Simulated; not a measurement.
# C₈H₁₀: a spread of methods and bases

How do the results and run time of C₈H₁₀ respond when the settings are drawn wide?

Program: an electronic-structure code, Gaussian basis. Level of theory: the settings change from run to run. These are calculated values, not measurements.

## 1. The molecule

An earlier PBE0-D4 in a triple-zeta def2 set relaxation fixed the geometry.

SMILES `Cc1ccccc1C`, 18 atoms, charge 0, spin multiplicity 1.

Atoms are counted from 1 here; the program's logs count them from 0.

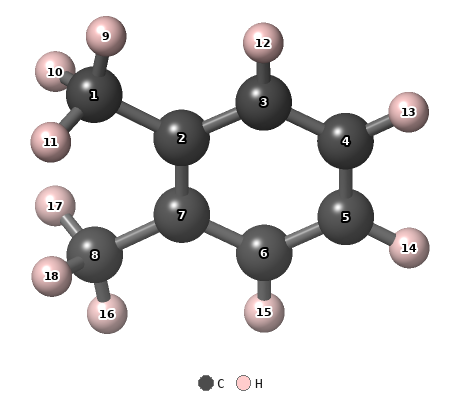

The structure; carbon dark grey, hydrogen pink; atoms are numbered from 1 in the order of the file.

## 2. CAM-B3LYP/aug-cc-pVDZ

Set apart from the defaults: unrestricted orbitals, a grid of angular degree 23.

in.yaml

```yaml
crystal:
  periodic: [false, false, false]
  atoms:
    - {symbol: C, position_ang: [1.220368, -1.642543, 0.490217]}
    - {symbol: C, position_ang: [0.619779, -0.390525, -0.069008]}
    - {symbol: C, position_ang: [1.316654, 0.366850, -1.002798]}
    - {symbol: C, position_ang: [0.781959, 1.530067, -1.535056]}
    - {symbol: C, position_ang: [-0.472966, 1.951187, -1.130546]}
    - {symbol: C, position_ang: [-1.177334, 1.203256, -0.199559]}
    - {symbol: C, position_ang: [-0.651316, 0.035817, 0.340446]}
    - {symbol: C, position_ang: [-1.433005, -0.753149, 1.344183]}
    - {symbol: H, position_ang: [2.204758, -1.831085, 0.060671]}
    - {symbol: H, position_ang: [1.333454, -1.583224, 1.577035]}
    - {symbol: H, position_ang: [0.592046, -2.515219, 0.287963]}
    - {symbol: H, position_ang: [2.300757, 0.034998, -1.318039]}
    - {symbol: H, position_ang: [1.345492, 2.103189, -2.262241]}
    - {symbol: H, position_ang: [-0.905070, 2.858435, -1.536778]}
    - {symbol: H, position_ang: [-2.161799, 1.531171, 0.118656]}
    - {symbol: H, position_ang: [-2.392697, -0.279721, 1.553795]}
    - {symbol: H, position_ang: [-0.891418, -0.849452, 2.290065]}
    - {symbol: H, position_ang: [-1.629660, -1.770033, 0.991013]}
basis:
  gaussian: {orbitals: aug-cc-pVDZ, final_grid: {core_spheres: 8, valence_spheres: 7, degree: 23}}
magnetization: {spin_polarized: true, initial_magnetization: 0}
hamiltonian: {xc: {name: CAM-B3LYP}}
output: {forces: true}
```

The run is started by

```sh
> dft run in.yaml --threads 2 --pin off --events-out ev --progress --plain --max-ram 32768MiB --backend cuda --devices 0, --max-vram 18GiB
```

Output:

```text
Functional definition: CAM-B3LYP
  name "CAM-B3LYP"
  cite "Yanai, Tew & Handy, Chem. Phys. Lett. 393, 51 (2004) doi:10.1016/j.cplett.2004.06.011"
  cite "Iikura, Tsuneda, Yanai & Hirao, J. Chem. Phys. 115, 3540 (2001) doi:10.1063/1.1383587"
  cite "Becke, Phys. Rev. A 38, 3098 (1988) doi:10.1103/PhysRevA.38.3098"
  cite "Lee, Yang & Parr, Phys. Rev. B 37, 785 (1988) doi:10.1103/PhysRevB.37.785"
  cite "Vosko, Wilk & Nusair, Can. J. Phys. 58, 1200 (1980) doi:10.1139/p80-159"
  parameter alpha = 0.19
  parameter beta = 0.46
  parameter omega = 0.33/bohr
  parameter ac = 0.81
  # Exact exchange under (alpha + beta erf(omega r))/r, Becke's under what is left of 1/r.
  exchange = (1 - alpha - beta)*b88_x + beta*b88_x_sr(omega) + alpha*exact_x + beta*exact_x_lr(omega)
  correlation = (1 - ac)*vwn5_c + ac*lyp_c
2749 factors; integrals over basis functions are off by at most 7.1e-4 eV
1284 factors; integrals over basis functions are off by at most 1.7e-6 eV
mean field evaluation 1: about -8443.0994 eV, gradient 4.8e1 eV
mean field evaluation 2: about -8445.7999 eV, gradient 4.2e1 eV
mean field evaluation 4: about -8455.0798 eV, gradient 2.7e0 eV
mean field evaluation 8: about -8455.1150 eV, gradient 1.8e-2 eV
mean field -8455.11496099 eV, -310.7197437335 hartree, gradient 1.6e-5 eV, S^2 0.000000; 0 other end points of the search recorded, 0 dependent functions left out
the calculation of the forces begins
reference -8455.11517908 eV, -310.7197517482 hartree; 29, 29 occupied and 245, 245 virtual orbitals, 2749 factors
Total energy: -8455.11517908 eV, -310.7197517482 hartree
Atom 0 at     1.220368    -1.642543     0.490217 Å, force     0.013653    -0.066782     0.043051 eV/Å
Atom 1 at     0.619779    -0.390525    -0.069008 Å, force    -0.010516    -0.012302     0.016314 eV/Å
Atom 2 at     1.316654     0.366850    -1.002798 Å, force     0.081116    -0.066229    -0.000622 eV/Å
Atom 3 at     0.781959     1.530067    -1.535056 Å, force     0.053056     0.073963    -0.078679 eV/Å
Atom 4 at    -0.472966     1.951187    -1.130546 Å, force    -0.037593     0.100360    -0.054733 eV/Å
Atom 5 at    -1.177334     1.203256    -0.199559 Å, force    -0.087658    -0.007288     0.056749 eV/Å
Atom 6 at    -0.651316     0.035817     0.340446 Å, force     0.007617    -0.020024     0.008439 eV/Å
Atom 7 at    -1.433005    -0.753149     1.344183 Å, force    -0.024393    -0.056554     0.051928 eV/Å
Atom 8 at     2.204758    -1.831085     0.060671 Å, force     0.162440    -0.031238    -0.070301 eV/Å
Atom 9 at     1.333454    -1.583224     1.577035 Å, force     0.026980     0.004575     0.170770 eV/Å
Atom 10 at     0.592046    -2.515219     0.287963 Å, force    -0.090285    -0.144032    -0.036314 eV/Å
Atom 11 at     2.300757     0.034998    -1.318039 Å, force     0.179130    -0.045980    -0.069562 eV/Å
Atom 12 at     1.345492     2.103189    -2.262241 Å, force     0.108615     0.113550    -0.141759 eV/Å
Atom 13 at    -0.905070     2.858435    -1.536778 Å, force    -0.082830     0.177126    -0.080906 eV/Å
Atom 14 at    -2.161799     1.531171     0.118656 Å, force    -0.176567     0.075062     0.047285 eV/Å
Atom 15 at    -2.392697    -0.279721     1.553795 Å, force    -0.158372     0.077635     0.034696 eV/Å
Atom 16 at    -0.891418    -0.849452     2.290065 Å, force     0.076419    -0.011896     0.155576 eV/Å
Atom 17 at    -1.629660    -1.770033     0.991013 Å, force    -0.040812    -0.159944    -0.051931 eV/Å
Dipole moment:    -0.009977    -0.112640     0.086312 e Å
```

Wall time 6 s (1 × H100 (card shared with other runs) with 2 threads of AMD EPYC 7R13, shared host); peak host memory 0.95 GiB.

Largest force 0.212 eV/Å, dipole 0.68 D, ⟨S²⟩ 0.000.

## 3. PBEsol/aug-pcseg-2

This run has charge -1, multiplicity 2, the search for lower states set to full.

Changes to in.yaml since step 2:

```diff
@@ -22,5 +22,7 @@
 basis:
-  gaussian: {orbitals: aug-cc-pVDZ, final_grid: {core_spheres: 8, valence_spheres: 7, degree: 23}}
-magnetization: {spin_polarized: true, initial_magnetization: 0}
-hamiltonian: {xc: {name: CAM-B3LYP}}
+  gaussian: {orbitals: aug-pcseg-2}
+total_charge: -1
+magnetization: {spin_polarized: true, initial_magnetization: 1}
+hamiltonian: {xc: {name: PBEsol}}
+scf: {lower_state_search: full}
 output: {forces: true}
```

Launched as before.

Output:

```text
Functional definition: PBEsol
  name "PBEsol"
  cite "Perdew et al., Phys. Rev. Lett. 100, 136406 (2008) doi:10.1103/PhysRevLett.100.136406"
  cite "Perdew, Burke & Ernzerhof, Phys. Rev. Lett. 77, 3865 (1996) doi:10.1103/PhysRevLett.77.3865"
  parent pbesol
  exchange = pbesol_x
  correlation = pbesol_c
2230 factors; their error is unknown
mean field evaluation 1: about -8390.5597 eV, gradient 6.6e1 eV
mean field evaluation 2: about -7855.2598 eV, gradient 2.4e2 eV
mean field evaluation 4: about -8408.9003 eV, gradient 3.2e1 eV
mean field evaluation 8: about -8414.2535 eV, gradient 1.2e0 eV
mean field evaluation 16: about -8414.2627 eV, gradient 1.5e-1 eV
mean field evaluation 32: about -8414.1517 eV, gradient 2.2e-5 eV
mean field evaluation 64: about -8413.8965 eV, gradient 4.2e-1 eV
mean field evaluation 96: about -8414.1318 eV, gradient 5.5e-1 eV
mean field evaluation 128: about -8377.9165 eV, gradient 5.3e1 eV
mean field evaluation 160: about -8219.5378 eV, gradient 1.7e2 eV
mean field evaluation 192: about -8219.5316 eV, gradient 1.7e2 eV
mean field evaluation 224: about -8238.5605 eV, gradient 1.6e2 eV
mean field evaluation 256: about -8238.4205 eV, gradient 1.6e2 eV
mean field evaluation 288: about -8414.2592 eV, gradient 4.5e-1 eV
mean field evaluation 320: about -8414.1493 eV, gradient 4.9e-1 eV
mean field evaluation 352: about -8414.1396 eV, gradient 3.1e0 eV
mean field evaluation 384: about -8414.2647 eV, gradient 2.0e-1 eV
mean field evaluation 416: about -8414.1514 eV, gradient 7.8e-2 eV
mean field evaluation 448: about -8411.2381 eV, gradient 2.5e1 eV
mean field evaluation 480: about -8414.2596 eV, gradient 2.4e-1 eV
mean field evaluation 512: about -8414.1517 eV, gradient 1.1e-3 eV
a density is far from that of the atoms, so the factors are made again for it
3648 factors; integrals over basis functions are off by at most 1.1e-3 eV
mean field evaluation 544: about -8414.1516 eV, gradient 7.7e-5 eV
mean field -8414.15162355 eV, -309.2143688485 hartree, gradient 2.8e-6 eV, S^2 0.750033; 0 other end points of the search recorded, 5 dependent functions left out
the calculation of the forces begins
reference -8414.15166689 eV, -309.2143704413 hartree; 30, 29 occupied and 563, 564 virtual orbitals, 3648 factors
Total energy: -8414.15166689 eV, -309.2143704413 hartree
Atom 0 at     1.220368    -1.642543     0.490217 Å, force    -0.128039     0.298099    -0.141712 eV/Å
Atom 1 at     0.619779    -0.390525    -0.069008 Å, force     0.133500    -0.280147     0.125936 eV/Å
Atom 2 at     1.316654     0.366850    -1.002798 Å, force    -0.048751     0.069351    -0.023785 eV/Å
Atom 3 at     0.781959     1.530067    -1.535056 Å, force    -0.009270    -0.026822     0.028415 eV/Å
Atom 4 at    -0.472966     1.951187    -1.130546 Å, force     0.003776    -0.035107     0.019094 eV/Å
Atom 5 at    -1.177334     1.203256    -0.199559 Å, force     0.058015     0.035051    -0.056242 eV/Å
Atom 6 at    -0.651316     0.035817     0.340446 Å, force    -0.174135    -0.177480     0.224480 eV/Å
Atom 7 at    -1.433005    -0.753149     1.344183 Å, force     0.172131     0.197828    -0.237927 eV/Å
Atom 8 at     2.204758    -1.831085     0.060671 Å, force     0.321620    -0.069712    -0.133635 eV/Å
Atom 9 at     1.333454    -1.583224     1.577035 Å, force     0.016392    -0.005468     0.349224 eV/Å
Atom 10 at     0.592046    -2.515219     0.287963 Å, force    -0.203684    -0.281508    -0.034107 eV/Å
Atom 11 at     2.300757     0.034998    -1.318039 Å, force     0.325448    -0.126790    -0.094018 eV/Å
Atom 12 at     1.345492     2.103189    -2.262241 Å, force     0.207414     0.218393    -0.272296 eV/Å
Atom 13 at    -0.905070     2.858435    -1.536778 Å, force    -0.157836     0.340229    -0.155503 eV/Å
Atom 14 at    -2.161799     1.531171     0.118656 Å, force    -0.328364     0.094261     0.118882 eV/Å
Atom 15 at    -2.392697    -0.279721     1.553795 Å, force    -0.314956     0.146289     0.074665 eV/Å
Atom 16 at    -0.891418    -0.849452     2.290065 Å, force     0.173025    -0.061237     0.296887 eV/Å
Atom 17 at    -1.629660    -1.770033     0.991013 Å, force    -0.046284    -0.335230    -0.088358 eV/Å
Dipole moment:     0.024238     0.273942    -0.209872 e Å
```

Wall time 91 s (1 × H100 (card shared with other runs) with 2 threads of AMD EPYC 7R13, shared host); peak host memory 1.4 GiB.

Largest force 0.406 eV/Å, ⟨S²⟩ 0.750.

## 4. r2SCAN50/def2-SVPD

Options: multiplicity 3, high accuracy, the search for lower states set to off.

Changes to in.yaml since step 3:

```diff
@@ -22,7 +22,7 @@
 basis:
-  gaussian: {orbitals: aug-pcseg-2}
-total_charge: -1
-magnetization: {spin_polarized: true, initial_magnetization: 1}
-hamiltonian: {xc: {name: PBEsol}}
-scf: {lower_state_search: full}
+  gaussian: {orbitals: def2-SVPD}
+magnetization: {spin_polarized: true, initial_magnetization: 2}
+hamiltonian: {xc: {name: r2SCAN50}}
+accuracy: high
+scf: {lower_state_search: off}
 output: {forces: true}
```

The run is started by

```sh
> dft run in.yaml --threads 2 --pin off --events-out ev --progress --plain --max-ram 32768MiB --backend cpu
```

Output:

```text
Functional definition: r2SCAN50
  name "r2SCAN50"
  cite "Bursch, Neugebauer, Ehlert & Grimme, J. Chem. Phys. 156, 134105 (2022) doi:10.1063/5.0086040"
  cite "Furness, Kaplan, Ning, Perdew & Sun, J. Phys. Chem. Lett. 11, 8208 (2020) doi:10.1021/acs.jpclett.0c02405"
  cite "Furness, Kaplan, Ning, Perdew & Sun, J. Phys. Chem. Lett. 11, 9248 (2020) doi:10.1021/acs.jpclett.0c03077"
  parent r2scan
  parameter a = 0.5
  parameter k0 = 0.174
  parameter k1 = 0.065
  parameter a1 = 4.9479
  exchange = (1 - a)*r2scan_x(k0 = k0, k1 = k1, a1 = a1) + a*exact_x
  correlation = r2scan_c
these checks for a lower state are left out or cut short: stability, starts, cluster_reference, orbital_swaps, neighbouring_geometries, increment
4868 factors; integrals over basis functions are off by at most 2.9e-9 eV
mean field evaluation 1: about -8435.8928 eV, gradient 3.5e1 eV
mean field evaluation 2: about -8438.8788 eV, gradient 2.6e1 eV
mean field evaluation 4: about -8442.2785 eV, gradient 1.4e0 eV
mean field evaluation 8: about -8442.2908 eV, gradient 7.8e-2 eV
mean field evaluation 16: about -8442.5258 eV, gradient 4.7e0 eV
mean field -8443.06981648 eV, -310.2770928375 hartree, gradient 4.7e-8 eV, S^2 2.156162; 0 other end points of the search recorded, 0 dependent functions left out
the calculation of the forces begins
reference -8443.06981840 eV, -310.2770929080 hartree; 30, 28 occupied and 210, 212 virtual orbitals, 4868 factors
Total energy: -8443.06981840 eV, -310.2770929080 hartree
Atom 0 at     1.220368    -1.642543     0.490217 Å, force    -0.064369     0.340761    -0.210063 eV/Å
Atom 1 at     0.619779    -0.390525    -0.069008 Å, force    -2.552544    -3.134902     3.672337 eV/Å
Atom 2 at     1.316654     0.366850    -1.002798 Å, force     2.677498     3.123283    -3.737133 eV/Å
Atom 3 at     0.781959     1.530067    -1.535056 Å, force     0.332251    -0.261574     0.001246 eV/Å
Atom 4 at    -0.472966     1.951187    -1.130546 Å, force     2.478946     2.690840    -3.321574 eV/Å
Atom 5 at    -1.177334     1.203256    -0.199559 Å, force    -2.489284    -3.146489     3.651034 eV/Å
Atom 6 at    -0.651316     0.035817     0.340446 Å, force    -0.537775     0.451201    -0.017994 eV/Å
Atom 7 at    -1.433005    -0.753149     1.344183 Å, force     0.005991     0.022345    -0.022794 eV/Å
Atom 8 at     2.204758    -1.831085     0.060671 Å, force    -0.069492    -0.008220     0.045350 eV/Å
Atom 9 at     1.333454    -1.583224     1.577035 Å, force     0.017010    -0.031932    -0.001055 eV/Å
Atom 10 at     0.592046    -2.515219     0.287963 Å, force     0.025129    -0.016686     0.016758 eV/Å
Atom 11 at     2.300757     0.034998    -1.318039 Å, force    -0.091716     0.102479    -0.022096 eV/Å
Atom 12 at     1.345492     2.103189    -2.262241 Å, force    -0.030086    -0.048083     0.051712 eV/Å
Atom 13 at    -0.905070     2.858435    -1.536778 Å, force     0.098931    -0.067588    -0.006611 eV/Å
Atom 14 at    -2.161799     1.531171     0.118656 Å, force     0.100605    -0.089414     0.008112 eV/Å
Atom 15 at    -2.392697    -0.279721     1.553795 Å, force     0.093984    -0.032889    -0.029731 eV/Å
Atom 16 at    -0.891418    -0.849452     2.290065 Å, force    -0.019916     0.025868    -0.078128 eV/Å
Atom 17 at    -1.629660    -1.770033     0.991013 Å, force     0.024838     0.080999     0.000632 eV/Å
Dipole moment:     0.012040    -0.109939     0.071927 e Å
Checks for a lower state left out: stability, starts, cluster_reference, orbital_swaps, neighbouring_geometries, increment
```

It took 70 s on 2 threads of AMD EPYC 7R13, shared host; peak memory 1.8 GiB.

Largest force 5.558 eV/Å, dipole 0.63 D, ⟨S²⟩ 2.156. The spin excess of 0.16 shows a contaminated determinant.

## 5. PBEsol/STO-3G

Set apart from the defaults: atoms shaken by 0.15 Å, a point charge of 2.00 e beside it.

in.yaml

```yaml
crystal:
  periodic: [false, false, false]
  atoms:
    - {symbol: C, position_ang: [1.255834, -1.690053, 0.424667]}
    - {symbol: C, position_ang: [0.585121, -0.551771, -0.226160]}
    - {symbol: C, position_ang: [1.239733, 0.384638, -1.330745]}
    - {symbol: C, position_ang: [0.791252, 1.755448, -1.541148]}
    - {symbol: C, position_ang: [-0.295499, 1.997521, -1.148146]}
    - {symbol: C, position_ang: [-1.084840, 1.308739, -0.042702]}
    - {symbol: C, position_ang: [-0.546290, 0.348385, 0.462694]}
    - {symbol: C, position_ang: [-1.551202, -0.782832, 0.894624]}
    - {symbol: H, position_ang: [2.417607, -1.953428, 0.156438]}
    - {symbol: H, position_ang: [1.486232, -1.639739, 1.543762]}
    - {symbol: H, position_ang: [0.729634, -2.494552, 0.458893]}
    - {symbol: H, position_ang: [2.174417, -0.102302, -1.044836]}
    - {symbol: H, position_ang: [1.463339, 2.180344, -2.201804]}
    - {symbol: H, position_ang: [-1.128091, 2.770487, -1.356854]}
    - {symbol: H, position_ang: [-2.174758, 1.454634, -0.058798]}
    - {symbol: H, position_ang: [-2.358494, -0.218899, 1.634519]}
    - {symbol: H, position_ang: [-1.121523, -1.085825, 2.437140]}
    - {symbol: H, position_ang: [-1.602469, -1.677374, 1.241134]}
basis:
  gaussian: {orbitals: STO-3G, point_charges: [{charge: 2.00, position_ang: [6.036, -0.378, 0.957]}]}
hamiltonian: {xc: {name: PBEsol}}
output: {forces: true}
```

Same command.

Output:

```text
Functional definition: PBEsol
  name "PBEsol"
  cite "Perdew et al., Phys. Rev. Lett. 100, 136406 (2008) doi:10.1103/PhysRevLett.100.136406"
  cite "Perdew, Burke & Ernzerhof, Phys. Rev. Lett. 77, 3865 (1996) doi:10.1103/PhysRevLett.77.3865"
  parent pbesol
  exchange = pbesol_x
  correlation = pbesol_c
704 factors; integrals over basis functions are off by at most 4.8e-5 eV
mean field evaluation 1: about -8294.6776 eV, gradient 1.1e1 eV
mean field evaluation 2: about -8289.8758 eV, gradient 3.9e1 eV
mean field evaluation 4: about -8295.0850 eV, gradient 3.4e0 eV
mean field evaluation 8: about -8294.8430 eV, gradient 1.6e-1 eV
mean field evaluation 16: about -8294.8431 eV, gradient 7.7e-5 eV
mean field -8294.84309266 eV, -304.8298612086 hartree, gradient 7.7e-5 eV, S^2 0.000000; 0 other end points of the search recorded, 0 dependent functions left out
the calculation of the forces begins
reference -8294.84312127 eV, -304.8298622601 hartree; 29, 29 occupied and 21, 21 virtual orbitals, 704 factors
Total energy: -8294.84312127 eV, -304.8298622601 hartree
Atom 0 at     1.255834    -1.690053     0.424667 Å, force     8.540075     4.316995     2.216042 eV/Å
Atom 1 at     0.585121    -0.551771    -0.226160 Å, force    -0.263672     9.847844    -2.549271 eV/Å
Atom 2 at     1.239733     0.384638    -1.330745 Å, force    -0.982356    -5.553697     6.957174 eV/Å
Atom 3 at     0.791252     1.755448    -1.541148 Å, force    15.388863    -7.549654    -4.780270 eV/Å
Atom 4 at    -0.295499     1.997521    -1.148146 Å, force   -21.488031     6.876634     7.867373 eV/Å
Atom 5 at    -1.084840     1.308739    -0.042702 Å, force    -3.263952    10.815867    -8.471509 eV/Å
Atom 6 at    -0.546290     0.348385     0.462694 Å, force     5.092341   -19.995930     3.844923 eV/Å
Atom 7 at    -1.551202    -0.782832     0.894624 Å, force    -1.318020    11.710098     8.019111 eV/Å
Atom 8 at     2.417607    -1.953428     0.156438 Å, force    -3.263334     0.606217    -0.758415 eV/Å
Atom 9 at     1.486232    -1.639739     1.543762 Å, force    -1.024540     1.345826    -0.597764 eV/Å
Atom 10 at     0.729634    -2.494552     0.458893 Å, force    -4.499157    -7.420844    -0.837665 eV/Å
Atom 11 at     2.174417    -0.102302    -1.044836 Å, force     2.134795     1.044544    -2.488992 eV/Å
Atom 12 at     1.463339     2.180344    -2.201804 Å, force     1.290528     2.524391    -2.306902 eV/Å
Atom 13 at    -1.128091     2.770487    -1.356854 Å, force     2.620934     0.138746    -1.061298 eV/Å
Atom 14 at    -2.174758     1.454634    -0.058798 Å, force     0.032594     0.665563     0.653835 eV/Å
Atom 15 at    -2.358494    -0.218899     1.634519 Å, force     0.809332    -1.304271    -3.134805 eV/Å
Atom 16 at    -1.121523    -1.085825     2.437140 Å, force    -0.006035     1.279922    -2.723235 eV/Å
Atom 17 at    -1.602469    -1.677374     1.241134 Å, force     0.242269    -9.378332     0.187354 eV/Å
Dipole moment:    -0.280140     0.026442     0.188796 e Å
```

Run time: 1.7 s. Hardware: 2 threads of AMD EPYC 7R13, shared host.

Largest force 23.894 eV/Å, dipole 1.63 D.

## 6. B97/def2-TZVP

Options: high accuracy, the search for lower states set to light.

in.yaml

```yaml
crystal:
  periodic: [false, false, false]
  atoms:
    - {symbol: C, position_ang: [1.220368, -1.642543, 0.490217]}
    - {symbol: C, position_ang: [0.619779, -0.390525, -0.069008]}
    - {symbol: C, position_ang: [1.316654, 0.366850, -1.002798]}
    - {symbol: C, position_ang: [0.781959, 1.530067, -1.535056]}
    - {symbol: C, position_ang: [-0.472966, 1.951187, -1.130546]}
    - {symbol: C, position_ang: [-1.177334, 1.203256, -0.199559]}
    - {symbol: C, position_ang: [-0.651316, 0.035817, 0.340446]}
    - {symbol: C, position_ang: [-1.433005, -0.753149, 1.344183]}
    - {symbol: H, position_ang: [2.204758, -1.831085, 0.060671]}
    - {symbol: H, position_ang: [1.333454, -1.583224, 1.577035]}
    - {symbol: H, position_ang: [0.592046, -2.515219, 0.287963]}
    - {symbol: H, position_ang: [2.300757, 0.034998, -1.318039]}
    - {symbol: H, position_ang: [1.345492, 2.103189, -2.262241]}
    - {symbol: H, position_ang: [-0.905070, 2.858435, -1.536778]}
    - {symbol: H, position_ang: [-2.161799, 1.531171, 0.118656]}
    - {symbol: H, position_ang: [-2.392697, -0.279721, 1.553795]}
    - {symbol: H, position_ang: [-0.891418, -0.849452, 2.290065]}
    - {symbol: H, position_ang: [-1.629660, -1.770033, 0.991013]}
basis:
  gaussian: {orbitals: def2-TZVP}
hamiltonian: {xc: {name: B97}}
accuracy: high
scf: {lower_state_search: light}
```

The run is started by

```sh
> dft run in.yaml --threads 2 --pin off --events-out ev --progress --plain --max-ram 32768MiB --backend cuda --devices 0, --max-vram 18GiB
```

Output:

```text
Functional definition: B97
  name "B97"
  cite "Becke, J. Chem. Phys. 107, 8554 (1997) doi:10.1063/1.475007"
  parameter cx = 0.1943
  parameter cx0 = 0.8094
  parameter cx1 = 0.5073
  parameter cx2 = 0.7481
  parameter css0 = 0.1737
  parameter css1 = 2.3487
  parameter css2 = -2.4868
  parameter cos0 = 0.9454
  parameter cos1 = 0.7471
  parameter cos2 = -4.5961
  exchange = spin_sum(e_x_unif_s*poly(b97_u_x, cx0, cx1, cx2)) + cx*exact_x
  correlation = spin_sum(e_c_pw_same_spin*poly(b97_u_same, css0, css1, css2))
      + integral(e_c_pw_opposite_spin*poly(b97_u_opposite, cos0, cos1, cos2))
5815 factors; integrals over basis functions are off by at most 3.5e-8 eV
mean field evaluation 1: about -8444.2047 eV, gradient 7.9e1 eV
mean field evaluation 2: about -8437.5721 eV, gradient 9.2e1 eV
mean field evaluation 4: about -8459.1532 eV, gradient 8.0e0 eV
mean field evaluation 8: about -8459.5553 eV, gradient 8.6e-1 eV
mean field evaluation 16: about -8459.5571 eV, gradient 8.8e-5 eV
mean field -8459.55710144 eV, -310.8829893841 hartree, gradient 9.5e-8 eV, S^2 0.000000; 0 other end points of the search recorded, 0 dependent functions left out
reference -8459.55710435 eV, -310.8829894911 hartree; 29, 29 occupied and 279, 279 virtual orbitals, 5815 factors
Total energy: -8459.55710435 eV, -310.8829894911 hartree
```

It took 12 s on 1 × H100 (card shared with other runs) with 2 threads of AMD EPYC 7R13, shared host; peak host memory 1.6 GiB.

(Part 1 of 2 ends here.)
